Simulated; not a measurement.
# NaAu₂: crystal structure

NaAu₂ in the cubic space group Fd3̄m; a = 7.851 Å. This is the relaxed structure, by r²SCAN.

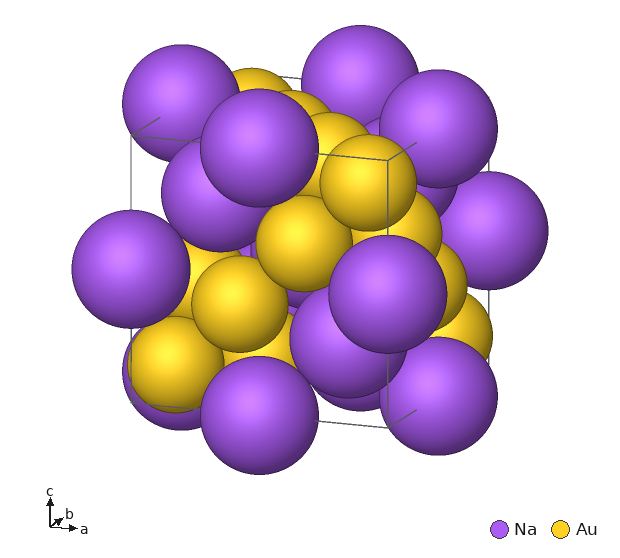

Balls are drawn so that nearest neighbours touch.

Around each Na lie twelve Au and four Na, twelve at 3.25 Å and four at 3.40 Å. Each Au has six Au and six Na neighbours, six at 2.78 Å and six at 3.25 Å, at the corners of a distorted icosahedron.

The conventional cell holds 8 formula units in 483.9 Å³, which makes a density of 11.45 g/cm³. The structure is taken as given: this run doesn't tell whether it is the form that the compound takes at room conditions.

Run time: 97 s on 1 thread of AMD EPYC 7R43 (Zen 3), shared host (cell relaxation, r2SCAN, NaAu2, 6 atoms, k-mesh 9×9×9, cutoff 500 eV).
